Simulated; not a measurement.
## InP (F-43m): optical mode 3 T2, moving along [-110] against strain, fitted and tested on a withheld row

The database entry behind the starting cell differs from later determinations by our own check (0.1 to 0.3 % short, probably kX units), so it need not match the best structure at ambient conditions.

System: InP (F-43m), 1 P and 1 In in the cell. From the study “InP (F-43m): modes against uniaxial strain along [110]”.

Method: DFT PBE, scalar-relativistic, plane waves, PAW; PAW set soft_1. Settings shared by all rows: cutoff 420 eV. With the field response the log warns that the k mesh is coarse for the force constants too, so the frequencies are to be taken as unconverged. These are harmonic frequencies at zero temperature: anharmonic shifts, linewidths and thermal expansion are left out. Only the zone centre was solved, so an instability at another wavevector cannot show here.

Without the LO-TO term; optical modes are counted from below at rest and tracked from member to member by their patterns, and modes that stay within 0.3 cm⁻¹ of each other stand once; labels, where given, are those at rest; the edges not held and the atoms are relaxed in each cell.

The table, with one value held back:

| strain (%) | optical mode 3 T2, moving along [-110] (cm⁻¹) |
| --- | --- |
| -4 | 286.00 |
| -3 | ? |
| -2 | 284.81 |
| -1 | 284.39 |
| 0 | 284.13 |
| 1 | 283.88 |
| 2 | 283.79 |
| 3 | 283.81 |
| 4 | 283.92 |

In doubt: the program warns that the response may not be converged on this k-mesh (in some of the runs), which bears on the force constants and all frequencies.

Fit the rows given and predict the optical mode 3 T2, moving along [-110] at strain = -3 %.

**Law.** A mode that keeps its pattern shifts smoothly with strain, linearly at first; a cubic holds the slope and its change. In symbols, ω = c0 + c1 x + c2 x² + c3 x³, x in %, with optical mode 3 T2, moving along [-110] in cm⁻¹.

**Fit.** Least squares on 8 rows gives c0 = 284.093, c1 = -0.25336, c2 = 0.053997 and c3 = -4.0936e-4.

| strain (%) | computed | fit | computed − fit |
| --- | --- | --- | --- |
| -4 | 286.00 | 285.997 | 0.003 |
| -2 | 284.81 | 284.819 | -0.009 |
| -1 | 284.39 | 284.401 | -0.011 |
| 0 | 284.13 | 284.093 | 0.037 |
| 1 | 283.88 | 283.893 | -0.013 |
| 2 | 283.79 | 283.799 | -0.009 |
| 3 | 283.81 | 283.808 | 0.002 |
| 4 | 283.92 | 283.917 | 0.003 |

At zero strain the mode shifts by -0.253 cm⁻¹, or -0.0892 %, for each percent of strain.

**Prediction.** At strain = -3 % the law predicts 285.350 cm⁻¹. The computed value is 285.34 cm⁻¹, 0.010 below the prediction (under 0.1 % of it). The row lies between fitted rows, so this is an interpolation. The miss is smaller than the rms residual of the fit, 0.015.

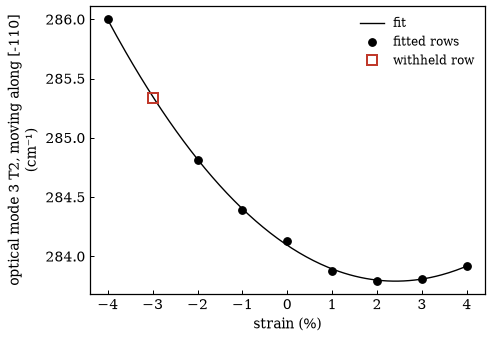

The rows, the fitted law and the withheld row.

Measured cost of this study's runs, whether or not they are used above (PBE, InP, 2 atoms, cutoff 420 eV), all on 4 threads of Arm Neoverse N1, shared host:

| run | k-mesh | runs | wall time |
| --- | --- | --- | --- |
| cell relaxation | 8×8×8 | 1 | 5 s |
| cell relaxation | 10×10×10 | 1 | 4.2 s |
| cell relaxation | 20×20×20 | 9 | 18 s to 2.6 min each |
| DFPT phonons | 20×20×20 | 9 | 4.3 to 4.7 min each |

[Hosts, paths, dates, database ids (printed as entryN), source tags and the programs' standing remarks are cut or masked in the printed files.]
